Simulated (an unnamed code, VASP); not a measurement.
# Cross-check of MnSe between VASP and the unnamed code

Aim: how closely do two programs agree when they are given the same cell, functional and k mesh? The cell comes out of the VASP series on this material, whose earlier steps may have relaxed, scaled or displaced it; both programs get it as it stands.

Calculated with the unnamed code; plane waves, with VASP 6.6.1 beside it; relaxation of cell and atoms at PBEsol and relaxation of cell and atoms at PBEsol with D3(BJ).

## 1. The structure

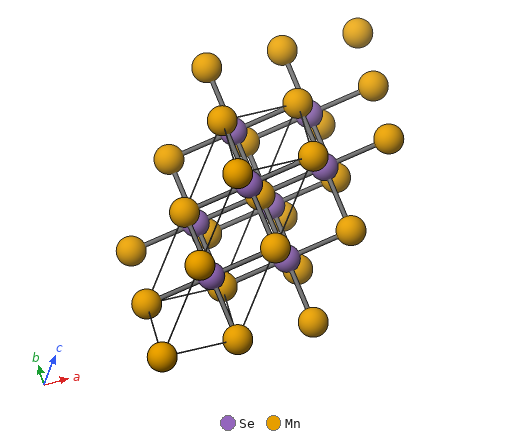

Start, viewed from a free direction; selenium purple, manganese orange. 2×2×1 cells are drawn. Bonds to atoms that aren't drawn are left out. Some periodic images of atoms are drawn too.

## 2. The unnamed code: relaxation of cell and atoms, PBEsol

The unnamed code runs on its default PAW (the set named soft_2) files.

The relaxed volume is the usual yardstick between codes: its relative difference is about their pressure difference at one cell divided by the bulk modulus.

Input file input.yaml:

```yaml
crystal:
  lattice:
    - [0.0, 2.6532555482, 2.6532555482]
    - [2.6532555482, 0.0, 2.6532555482]
    - [5.2890067412, 5.2890067412, 0.0175043551]
  atoms:
    - { symbol: Se, position: [0.5, 0.5, 0.25] }
    - { symbol: Se, position: [0.5, 0.5, 0.75] }
    - { symbol: Mn, position: [0.0, 0.0, 0.0], spin: 4.0 }
    - { symbol: Mn, position: [0.0, 0.0, 0.5], spin: -4.0 }
hamiltonian:
  xc: pbesol
  pseudopotentials: { kind: paw }
magnetization:
  spin_polarized: true
kpoints:
  mp_grid: { grid: [8, 8, 8] }
scf:
  occupations: { method: gaussian, width: 0.03 }
relax:
  f_tol: 0.01
  max_steps: 60
  cell: { stress_tol: 0.05 }
output:
  forces: true
  stress: true
```

Launch:

```sh
> dft run input.yaml --threads 4 --pin off --max-ram 9216MiB --backend cpu --events-out ev --progress --plain --runs-dir out
```

Numbers of over 12 decimals in the logs are rounded to 6 here.

Output:

```text
Engine: dft, aarch64-unknown-linux-gnu
Pseudopotentials: kind: paw
Pseudopotential: Se, paw, valence charge 16, recommended cutoff 420 eV (normal), Se.paw
Pseudopotential: Mn, paw, valence charge 15, recommended cutoff 420 eV (normal), Mn.paw
Functional definition: PBEsol
  exchange = pbesol_x
  correlation = pbesol_c
Crystal: 4 atoms, lattice volume = 74.344 Å³
Basis set: ecut = 420 eV, 1443 PW (Γ), exchange–correlation on 54×54×100 points (8 copies of the dense FFT grid, shifted against one another)
Bands: 42, of which v1, the nominal top of the filled ones, is band 31 counted from 1 (30 counted from 0)
Symmetry: 12 space group operations
Space group: R-3m (ITA 166), of the structure as read, at distance tolerance 4.2e-5 Å
Magnetic group: BNS 166.102 (UNI 1332), of the structure as read, at distance tolerance 4.2e-5 Å
k-points: 65 of 512
Non-local potential: Se, projectors of the file, l = 0: 2, l = 1: 2, l = 2: 3, l = 3: 1
Non-local potential: Mn, projectors of the file, l = 0: 3, l = 1: 2, l = 2: 3, l = 3: 1
PAW form: soft (Blöchl's): semilocal exchange-correlation on the pseudo side does not see the compensation charge
PAW frozen core: Se, regenerated for the run's functional, and the local potential with it (the file was generated under x = pbe(κ = 0.804, μ = 0.219515), c = pbe(β = 0.066725))
PAW frozen core: Mn, regenerated for the run's functional, and the local potential with it (the file was generated under x = pbe(κ = 0.804, μ = 0.219515), c = pbe(β = 0.066725))
PAW one-centre angular grid: Se, 590 points (default); XC on 64 Gauss nodes
PAW one-centre angular grid: Mn, 590 points (default); XC on 64 Gauss nodes
Initial density: superposition of atomic densities (chi_scale 0.1, normalization cell, long waves kept (reshape's long-wave potential 0.00 eV rms))
Starting moments: Σ|m| = 8 μB on 2 of 4 sites
Starting magnetic order: antiferromagnet; a translation exchanges its spin sublattices: spin-degenerate at every k-point
Initial wavefunctions: pseudopotential atomic-orbital guess
Functional: x = pbesol(κ = 0.804, μ = 0.123457), c = pbesol(β = 0.046)
SCF iter   1: F=—  HF=-18587.865240 eV  |F-HF|=—  |Δ(HF+E_count)|=         —  Δρ=7.85e-2 (↑7.85e-2 ↓7.85e-2)  dr2=1.72e1  dr2_m=4.75e-1  M=0.000 μB ∫|m|=7.990 μB  β_m=0.30  ethr=3.10e-3  ⟨swp⟩=4.8  Hψ=9327  notcnv=0  defer=5
Mixer restart at iter 1: flushing history
preconditioner: auto → Kerker (q_TF=auto, 2.647 Å⁻¹)  [metal: Δε(μ)=0.007 eV  Ē_g=8.362 eV  σ=0.030 eV  W_gap=0.14  n_scr=28 (ndim 8)  ℏωp=22.0 eV  f_vac=0.000  D(μ)=3.42/eV (n_scr^D=28)]
spin=Collinear: Kerker preconditioning applied to the charge; magnetization (m = ρ↑ − ρ↓) channel mixes plain (no charge-response kernel on spin).
SCF iter   2: F=—  HF=-18587.397369 eV  |F-HF|=—  |Δ(HF+E_count)|=   4.68e-1  Δρ=3.65e-2 (↑3.65e-2 ↓3.65e-2)  dr2=4.34e0  dr2_m=1.81e-1  M=0.000 μB ∫|m|=8.195 μB  β_m=0.41  ethr=3.10e-3  ⟨swp⟩=3.0  Hψ=5911  notcnv=0  defer=307
SCF iter   3: F=—  HF=-18587.190951 eV  |F-HF|=—  |Δ(HF+E_count)|=   2.06e-1  Δρ=1.34e-2 (↑1.34e-2 ↓1.34e-2)  dr2=5.93e-1  dr2_m=2.78e-2  M=0.000 μB ∫|m|=8.351 μB  β_m=0.60  ethr=3.10e-3  ⟨swp⟩=2.6  Hψ=4099  notcnv=0  defer=296
SCF iter   4: F=—  HF=-18586.976474 eV  |F-HF|=—  |Δ(HF+E_count)|=   2.14e-1  Δρ=6.70e-3 (↑6.70e-3 ↓6.70e-3)  dr2=6.19e-2  dr2_m=4.56e-3  M=0.000 μB ∫|m|=8.549 μB  β_m=0.80  ethr=9.56e-4  ⟨swp⟩=3.2  Hψ=4677  notcnv=0  defer=286
SCF iter   5: F=—  HF=-18587.040797 eV  |F-HF|=—  |Δ(HF+E_count)|=         —  Δρ=3.24e-3 (↑3.24e-3 ↓3.24e-3)  dr2=8.81e-3  dr2_m=5.53e-3  M=0.000 μB ∫|m|=8.652 μB  β_m=0.80  ethr=9.98e-5  ⟨swp⟩=3.0  Hψ=4245  notcnv=0  defer=293
Mixer restart at iter 5: flushing history
SCF iter   6: F=—  HF=-18587.040897 eV  |F-HF|=—  |Δ(HF+E_count)|=   1.00e-4  Δρ=1.25e-3 (↑1.25e-3 ↓1.25e-3)  dr2=7.00e-4  dr2_m=7.80e-4  M=0.000 μB ∫|m|=8.656 μB  β_m=0.89  ethr=1.42e-5  ⟨swp⟩=2.0  Hψ=4842  notcnv=0  defer=293
SCF iter   7: F=—  HF=-18587.040494 eV  |F-HF|=—  |Δ(HF+E_count)|=   4.03e-4  Δρ=5.09e-4 (↑5.09e-4 ↓5.09e-4)  dr2=8.11e-4  dr2_m=4.86e-6  M=0.000 μB ∫|m|=8.657 μB  β_m=0.79  ethr=1.13e-6  ⟨swp⟩=2.0  Hψ=5245  notcnv=0  defer=304
SCF iter   8: F=—  HF=-18587.040163 eV  |F-HF|=—  |Δ(HF+E_count)|=   3.32e-4  Δρ=1.61e-4 (↑1.61e-4 ↓1.61e-4)  dr2=5.31e-5  dr2_m=6.95e-7  M=0.000 μB ∫|m|=8.656 μB  β_m=0.89  ethr=1.13e-6  ⟨swp⟩=2.0  Hψ=4971  notcnv=0  defer=299
SCF iter   9: F=—  HF=-18587.040186 eV  |F-HF|=—  |Δ(HF+E_count)|=   2.33e-5  Δρ=8.58e-5 (↑8.58e-5 ↓8.58e-5)  dr2=6.49e-6  dr2_m=2.89e-6  M=0.000 μB ∫|m|=8.654 μB  β_m=0.81  ethr=8.57e-8  ⟨swp⟩=2.0  Hψ=4631  notcnv=0  defer=302
SCF iter  10: F=—  HF=-18587.040180 eV  |F-HF|=—  |Δ(HF+E_count)|=   5.47e-6  Δρ=2.53e-5 (↑2.53e-5 ↓2.53e-5)  dr2=1.70e-6  dr2_m=2.67e-8  M=0.000 μB ∫|m|=8.654 μB  β_m=0.91  ethr=1.05e-8  ⟨swp⟩=2.0  Hψ=4420  notcnv=0  defer=302
SCF iter  11: F=—  HF=-18587.040181 eV  |F-HF|=—  |Δ(HF+E_count)|=   9.15e-7  Δρ=1.01e-5 (↑1.01e-5 ↓1.01e-5)  dr2=2.02e-7  dr2_m=3.92e-9  M=0.000 μB ∫|m|=8.654 μB  β_m=0.95  ethr=2.75e-9  ⟨swp⟩=2.0  Hψ=3442  notcnv=0  defer=302
SCF iter  12: F=-18587.040181 eV  HF=-18587.040181 eV  |F-HF|=4.06e-9  |Δ(HF+E_count)|=   1.01e-8  Δρ=1.46e-6 (↑1.46e-6 ↓1.46e-6)  dr2=6.61e-9  dr2_m=6.16e-11  M=0.000 μB ∫|m|=8.654 μB  ethr=1.61e-10  ⟨swp⟩=3.0  Hψ=9213  notcnv=0
SCF 1 converged in 12 iterations: F = -18587.040181 eV  dr2 = 6.61e-9
  greatest PAW one-centre occupation: 1.003 electrons in one spin orbital (limit 2), on the Mn atom at site 3 (counted from 0), in its partial waves of l = 1
relax step   1: F+E_penalty+E_count = -18587.04018125 eV  Δ(F+E_penalty+E_count) = +0.000e0 eV  max|allowed force component| = 3.155e-30 eV/Å  Δτ_max = 0.0000 Å  P = -0.116 GPa  Ω = 74.344 Å³  (12 SCF iters, dr2 threshold 1.00e-7 eV, accepted)
[...]
relax step   2: F+E_penalty+E_count = -18587.04024978 eV  Δ(F+E_penalty+E_count) = -6.853e-5 eV  max|allowed force component| = 4.946e-29 eV/Å  Δτ_max = 0.0000 Å  P = +0.006 GPa  Ω = 74.221 Å³  energy of the carried Pulay correction = +2.653e-5 eV  (6 SCF iters, dr2 threshold 3.50e-8 eV, accepted)
[...]
relax step   3: F+E_penalty+E_count = -18587.04022307 eV  Δ(F+E_penalty+E_count) = +2.671e-5 eV  max|allowed force component| = 5.051e-29 eV/Å  Δτ_max = 0.0000 Å  P = +0.007 GPa  Ω = 74.221 Å³  stress off target by 7.95e-3 GPa  SCF on the basis re-selected at this cell (its energy is not comparable with the rows above)  (5 SCF iters)
basis re-selected at this cell: Δ(F+E_penalty+E_count) = +2.671e-5 eV, ΔP = +0.000 GPa vs the last step (what re-selecting the basis moved, of the pressure what is left beyond the Pulay correction that the steps carried, after the strain that the cell walked since its last selection, with what the two solves' SCF thresholds leave and, on support functions, any second-order correction that the steps lacked; it is no m [...]
SCF converged after 5 iterations
Magnetization: 0.0000 μB (31.0000 up, 31.0000 down)
Absolute magnetization: 8.6558 μB (∫|ρ↑−ρ↓|, with the PAW one-centre terms)
Spin contamination: 4.5621 ħ² per cell (⟨S²⟩ above its minimum at these occupations)
Per-site moments (μB) at R_I (Å): [(7.205972839603975e-16, 1.092065), (-7.237726275581565e-16, 1.092065), (4.058925, 1.092065), (-4.058925, 1.092065)]
Free energy (F): -18587.040223 eV
Harris-Foulkes:  -18587.040223 eV  (|F-HF|=3.64e-12)
Internal energy: -18587.040223 eV  (E = F + TS)
E sigma→0 (E₀):  -18587.040223 eV
Fermi energy:    12.362822 eV
--- Per-component energies (eV) ---
  E_band       = -1224.759819
  E_kinetic    = 841.481642
  E_local      = -8501.750728  (includes V_loc(G=0)·N_el)
  E_nonlocal   = -677.848355
  E_hartree    = 3887.886414
  E_xc         = -428.547368
  E_vxc        = -481.265259  (∫ρ·V_xc dr)
  E_paw        = -6290.559818  (= ΣΔE_a)
  E_vpaw       = -181.148596  (= ΣTr[D̂ρ^β])
  E_aug_tail   = -0.001315  (compensation charges beyond the density's cutoff)
  E_ewald      = -7420.056897
  E_core_change = 2.356201  (= ΣΔE_core)
  E_smearing   = -0.000000  (= −TS)
  E_closure    = -0.000000  (closes the sum)
  Σ components = -18587.040223   (vs F -18587.040223, Δ=0.00e0)
--- Forces (eV/Å), atoms counted from 1 ---
  atom   1  Se     0.00000000     0.00000000    -0.00000000
  atom   2  Se    -0.00000000    -0.00000000     0.00000000
  atom   3  Mn     0.00000000     0.00000000     0.00000000
  atom   4  Mn     0.00000000     0.00000000     0.00000000
  max |Σ_I F_I| component: 4.63e-29 eV/Å
--- Stress (GPa, compression-positive) ---
        0.006798       0.000576      -0.000576
        0.000576       0.006798      -0.000576
       -0.000576      -0.000576       0.006798
  P = ⅓ Tr σ = 0.0068 GPa (0.068 kbar)
--- Relaxed structure (2 steps of the walk, 2 accepted, 1 SCFs on fresh bases) ---
  F+E_penalty+E_count = -18587.04022307 eV   max|allowed force component| = 5.051e-29 eV/Å   (the final SCF, on the basis selected at the relaxed cell)
  cell:  # Å, volume = 74.2208 Å³
    - [1.255555433384535e-11, 2.651864, 2.651864]
    - [2.651864, 1.255555433384535e-11, 2.651864]
    - [5.285960, 5.285960, 0.017769]
  atoms:
    - { symbol: Se, position: [0.5, 0.5, 0.250000] }
    - { symbol: Se, position: [0.5, 0.5, 0.75] }
    - { symbol: Mn, position: [0, 0, 0] }
    - { symbol: Mn, position: [0, 0, 0.5] }
```

The job ended after 13 s (4 threads of Arm Neoverse V2, shared host; peak memory 0.61 GiB; 45 s of CPU time).

(Continued in part 2 of 2.)

[Lines on the potential files, build, host, timing and source positions are cut from VASP's logs without a mark.]

[Logs are printed without paths, hosts, clocks, repeated set-up lines and the standing remarks that a program may print on its own settings, such as how far it seeks lower states.]

[Hosts, paths, dates, database ids (printed as entryN), source tags and the programs' standing remarks are cut or masked in the printed files.]
